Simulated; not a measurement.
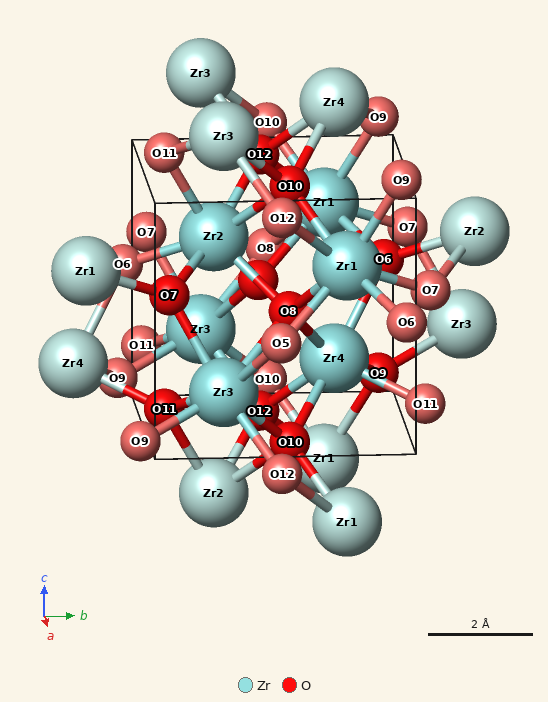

Fig. 1: The structure as given in the input (ball-and-stick view of the cell of the calculation, seen at an oblique angle; neighbours outside the cell are drawn fainter; atoms are numbered from 1 in the order of the input). An atom can appear more than once, as a periodic image. Near neighbours in the periodic cell (some may lie outside the picture): Zr has 7 O at 2.04 to 2.27 Å; O has 4 Zr at 2.13 to 2.27 Å; O has 3 Zr at 2.04 to 2.16 Å.

**Single-point calculation, with input and output: ZrO2**

The run: single-point calculation of ZrO2 (Pca2₁, 12 atoms in the cell). Method and program: DFT PBE, scalar-relativistic, plane waves, PAW, no spin polarisation.

The structure derives from a Materials Project entry. Figures and captions count atoms from 1; the log counts them from 0 in places.

**The input**
```yaml
crystal:
  lattice:
    - [5.28340254, 0.0, 0.0]
    - [0.0, 5.07466648, 0.0]
    - [0.0, 0.0, 5.10110803]
  atoms:
    - { symbol: Zr, position: [0.03027406, 0.73353745, 0.74905537] }
    - { symbol: Zr, position: [0.53027406, 0.26646255, 0.74905537] }
    - { symbol: Zr, position: [0.96972594, 0.26646255, 0.24905537] }
    - { symbol: Zr, position: [0.46972594, 0.73353745, 0.24905537] }
    - { symbol: O, position: [0.2298769, 0.46329811, 0.50083504] }
    - { symbol: O, position: [0.36503085, 0.93263965, 0.60611058] }
    - { symbol: O, position: [0.86503085, 0.06736035, 0.60611058] }
    - { symbol: O, position: [0.7298769, 0.53670189, 0.50083504] }
    - { symbol: O, position: [0.13496915, 0.93263965, 0.10611058] }
    - { symbol: O, position: [0.7701231, 0.53670189, 0.00083504] }
    - { symbol: O, position: [0.63496915, 0.06736035, 0.10611058] }
    - { symbol: O, position: [0.2701231, 0.46329811, 0.00083504] }
basis:
  ecutwfc: 420
kpoints:
  mp_grid: { grid: [4, 4, 4] }
hamiltonian:
  xc: pbe
scf:
  occupations: { method: gaussian, width: 0.1 }
output:
  forces: true
  stress: true
  eigenvalues: true
```

Command:
```bash
dft run input.yaml --threads 4 --pin off --max-ram 10240MiB --backend cpu --events-out ev --progress --plain --runs-dir out
```

**The program's output**
```
Engine: dft, aarch64-unknown-linux-gnu
Pseudopotentials: kind: paw
Pseudopotential: Zr, paw, valence charge 12, recommended cutoff 420 eV (normal), Zr.paw
Pseudopotential: O, paw, valence charge 6, recommended cutoff 420 eV (normal), O.paw
Functional definition: PBE
  parameter kappa = 0.804
  parameter beta = 0.06672455060314922
  exchange = pbe_x(kappa = kappa, mu = beta*pi^2/3)
  correlation = pbe_c(beta = beta)
Crystal: 12 atoms, lattice volume = 136.768 Å³
Basis set: ecut = 420 eV, 2641 PW (Γ), exchange–correlation on 72×72×72 points (8 copies of the dense FFT grid, shifted against one another)
Bands: 60, of which v1, the nominal top of the filled ones, is band 48 counted from 1 (47 counted from 0)
Symmetry: 4 space group operations
Space group: Pca21 (ITA 29), of the structure as read, at distance tolerance 5.2e-5 Å
k-points: 27 of 64 (time reversal used)
Non-local potential: Zr, projectors of the file, l = 0: 3, l = 1: 2, l = 2: 2, l = 3: 2
Non-local potential: O, projectors of the file, l = 0: 2, l = 1: 2, l = 2: 1
PAW form: soft (Blöchl's): semilocal exchange-correlation on the pseudo side does not see the compensation charge
PAW one-centre angular grid: Zr, 590 points (default); XC on 64 Gauss nodes
PAW one-centre angular grid: O, 110 points (default); XC on 64 Gauss nodes
Initial density: superposition of atomic densities (neutral atoms: chi_scale 0, normalization atom), corrected by the library's trained network
Initial wavefunctions: pseudopotential atomic-orbital guess
Functional: x = pbe(κ = 0.804, μ = 0.2195149727645171), c = pbe(β = 0.06672455060314922)
SCF iter   1: F=—  HF=-21295.822636 eV  |F-HF|=—  |Δ(HF+E_count)|=         —  Δρ=4.24e-3  dr2=2.06e-2  ethr=1.77e-3  ⟨swp⟩=4.8  Hψ=6122  notcnv=0
preconditioner: auto → Resta (q_TF=auto, 2.572 Å⁻¹)  ε∞=4.2  [insulator: Δε(μ)=3.933 eV  Ē_g=16.645 eV  σ=0.100 eV  W_gap=1.00  n_scr=32 (ndim 8)  ℏωp=29.8 eV  f_vac=0.004  D(μ)=0.00/eV (n_scr^D=0)  ε∞_Penn≈4.2]
SCF iter   2: F=—  HF=-21295.819618 eV  |F-HF|=—  |Δ(HF+E_count)|=   3.02e-3  Δρ=2.23e-3  dr2=2.51e-3  ethr=2.15e-5  ⟨swp⟩=2.0  Hψ=3096  notcnv=0
SCF iter   3: F=—  HF=-21295.819830 eV  |F-HF|=—  |Δ(HF+E_count)|=   2.13e-4  Δρ=1.06e-3  dr2=7.91e-4  ethr=2.62e-6  ⟨swp⟩=2.0  Hψ=2165  notcnv=0
automatic band count: iteration 3 solves 58 bands in place of 60: the levels show a gap, and the empty bands left out lie too high to hold charge; the band table lists the bands solved (type scf.n_extra_bands for more)
SCF iter   4: F=—  HF=-21295.820080 eV  |F-HF|=—  |Δ(HF+E_count)|=   2.50e-4  Δρ=4.76e-4  dr2=1.60e-4  ethr=8.24e-7  ⟨swp⟩=2.0  Hψ=2551  notcnv=0
SCF iter   5: F=—  HF=-21295.820132 eV  |F-HF|=—  |Δ(HF+E_count)|=   5.17e-5  Δρ=1.04e-4  dr2=8.93e-6  ethr=1.67e-7  ⟨swp⟩=2.0  Hψ=2124  notcnv=0
SCF iter   6: F=—  HF=-21295.820055 eV  |F-HF|=—  |Δ(HF+E_count)|=   7.70e-5  Δρ=2.05e-5  dr2=4.43e-7  ethr=9.30e-9  ⟨swp⟩=2.5  Hψ=2556  notcnv=0
SCF iter   7: F=-21295.820055 eV  HF=-21295.820055 eV  |F-HF|=1.39e-8  |Δ(HF+E_count)|=   2.87e-8  Δρ=3.84e-6  dr2=9.88e-9  ethr=1.04e-10  ⟨swp⟩=9.2  Hψ=6399  notcnv=0
SCF 1 converged in 7 iterations: F = -21295.820055 eV  dr2 = 9.88e-9
  greatest PAW one-centre occupation: 0.995 electrons in one spin orbital (limit 2), on the Zr atom at site 3 (counted from 0), in its partial waves of l = 0
SCF converged after 7 iterations
Free energy (F): -21295.820055 eV
Harris-Foulkes:  -21295.820055 eV  (|F-HF|=1.39e-8)
Internal energy: -21295.820055 eV  (E = F + TS)
E sigma→0 (E₀):  -21295.820055 eV
Fermi energy:    13.039892 eV
--- Per-component energies (eV) ---
  E_band       = -311.289630
  E_kinetic    = 2749.709709
  E_local      = -4760.962355  (includes V_loc(G=0)·N_el)
  E_nonlocal   = 685.813521
  E_hartree    = 1572.365938
  E_xc         = -1247.119139
  E_vxc        = -1530.258231  (∫ρ·V_xc dr)
  E_paw        = -13075.809331  (= ΣΔE_a)
  E_vpaw       = -600.344154  (= ΣTr[D̂ρ^β])
  E_aug_tail   = 0.019888  (compensation charges beyond the density's cutoff)
  E_ewald      = -7219.838287
  E_smearing   = -0.000000  (= −TS)
  E_closure    = 0.000000  (closes the sum)
  Σ components = -21295.820055   (vs F -21295.820055, Δ=0.00e0)
--- Forces (eV/Å), atoms counted from 1 ---
  atom   1  Zr     0.01830979     0.01101229    -0.03916077
  atom   2  Zr     0.01830979    -0.01101229    -0.03916077
  atom   3  Zr    -0.01830979    -0.01101229    -0.03916077
  atom   4  Zr    -0.01830979     0.01101229    -0.03916077
  atom   5  O     -0.00895962    -0.00623314     0.02010833
  atom   6  O      0.02241299     0.00625735     0.01903864
  atom   7  O      0.02241299    -0.00625735     0.01903864
  atom   8  O     -0.00895962     0.00623314     0.02010833
  atom   9  O     -0.02241299     0.00625735     0.01903864
  atom  10  O      0.00895962     0.00623314     0.02010833
  atom  11  O     -0.02241299    -0.00625735     0.01903864
  atom  12  O      0.00895962    -0.00623314     0.02010833
  max |Σ_I F_I| component: 5.52e-5 eV/Å
--- Stress (GPa, compression-positive) ---
        3.703679       0.000000       0.000000
        0.000000       3.521300       0.000000
        0.000000       0.000000       3.451607
  P = ⅓ Tr σ = 3.5589 GPa (35.589 kbar)
--- Band table (eV; the first three rows and the last of 27) ---
  k-point 0: bands = ["-36.5277", "-36.4694", "-36.4677", "-36.4645", "-15.1109", "-15.1095", "-15.0851", "-14.6984", "-14.6212", "-14.5928", "-14.5893", "-14.5578", "-14.5397", "-14.4203", "-14.3999", "-14.3907", "-6.6021", "-5.5044", "-5.3558", "-5.3532", "-4.6347", "-4.6330", "-4.5841", "-4.3883", "5.9499", "6.0654", "6.1779", "6.5332", "6.7356", "6.7754", "8.1219", "8.1505", "8.2414", "8.3256", "8.6683", "8.8271", "9.1081", "9.1163", "9.2300", "9.6014", "9.6585", "9.9259", "10.0288", "10.1815", "10.3236", "10.8342", "10.9742", "11.0972", "15.4939", "15.5052", "15.7272", "16.0114", "16.0346", "16.3029", "16.4927", "16.7827", "16.9836", "17.3534"]
  k-point 1: bands = ["-36.5185", "-36.4738", "-36.4691", "-36.4679", "-15.0431", "-15.0385", "-15.0296", "-14.7675", "-14.6599", "-14.6057", "-14.6013", "-14.5670", "-14.5109", "-14.4738", "-14.4445", "-14.4222", "-6.3414", "-5.4697", "-5.3650", "-5.3295", "-4.8055", "-4.6254", "-4.5929", "-4.4975", "6.0791", "6.2162", "6.4999", "6.6689", "6.8785", "7.2915", "7.7513", "7.7617", "8.0503", "8.3593", "8.3694", "8.8848", "8.9444", "8.9665", "9.1640", "9.4851", "9.6397", "9.7995", "10.0627", "10.2472", "10.3544", "10.7747", "10.8925", "10.9639", "15.2150", "15.5218", "15.6137", "15.8851", "16.2527", "16.4279", "16.4906", "16.5129", "17.2710", "17.5808"]
  k-point 2: bands = ["-36.4961", "-36.4961", "-36.4685", "-36.4685", "-14.9156", "-14.9156", "-14.9083", "-14.9083", "-14.7391", "-14.7391", "-14.5825", "-14.5825", "-14.4914", "-14.4914", "-14.4690", "-14.4690", "-5.7366", "-5.7366", "-5.4041", "-5.4041", "-4.7481", "-4.7481", "-4.6104", "-4.6104", "6.3410", "6.3410", "7.1704", "7.1704", "7.1724", "7.1724", "7.4970", "7.4970", "7.7732", "7.7732", "8.6904", "8.6904", "8.7045", "8.7045", "9.2034", "9.2034", "9.4608", "9.4608", "10.2486", "10.2486", "10.7325", "10.7325", "10.8341", "10.8341", "15.1343", "15.1343", "15.6509", "15.6509", "16.5099", "16.5099", "16.5442", "16.5442", "17.5576", "17.5576"]
  k-point 26: bands = ["-36.4822", "-36.4822", "-36.4822", "-36.4822", "-15.0829", "-15.0829", "-15.0829", "-15.0829", "-14.5024", "-14.5024", "-14.5024", "-14.5024", "-14.4544", "-14.4544", "-14.4544", "-14.4544", "-5.7315", "-5.7315", "-5.7315", "-5.7315", "-4.5263", "-4.5263", "-4.5263", "-4.5263", "7.0566", "7.0566", "7.0566", "7.0566", "7.2792", "7.2792", "7.2792", "7.2792", "8.4172", "8.4172", "8.4172", "8.4172", "9.0711", "9.0711", "9.0711", "9.0711", "9.6756", "9.6756", "9.6756", "9.6756", "10.2705", "10.2705", "10.2705", "10.2705", "15.1836", "15.1836", "15.1836", "15.1836", "16.1785", "16.1785", "16.1785", "16.1785", "17.1613", "17.1613"]
```

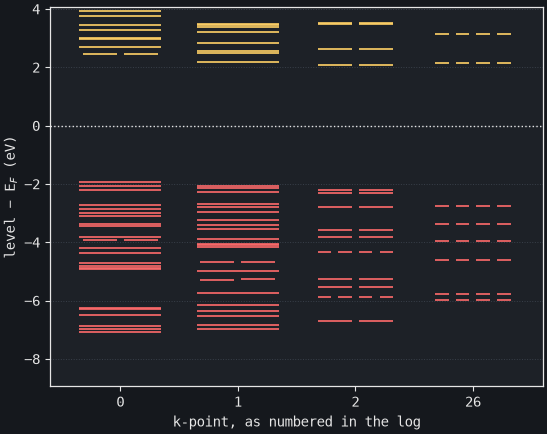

Fig. 2: Kohn–Sham levels near the Fermi level (dotted) at the few k-points that the log prints; levels within 0.02 eV of each other stand side by side. Among these points the highest filled and lowest empty levels are 4.04 eV apart; the gap on the full mesh, 3.89 eV, has an edge at a point that isn't printed.

**Summary**

- outcome: converged
- space group (tolerance 0.01 Å): Pca2₁ (29)
- electrons treated: 96
- free energy: −21295.8201 eV
- Fermi energy: 13.040 eV
- gap on the k-point mesh: 3.89 eV
- pressure: 3.56 GPa
- largest force (length of the vector): 0.045 eV/Å
- hardware: 4 threads of Arm Neoverse V1, 24 GiB of memory available, shared host
- wall time: 5.1 s (CPU time 20 s)
- peak memory: 0.51 GiB
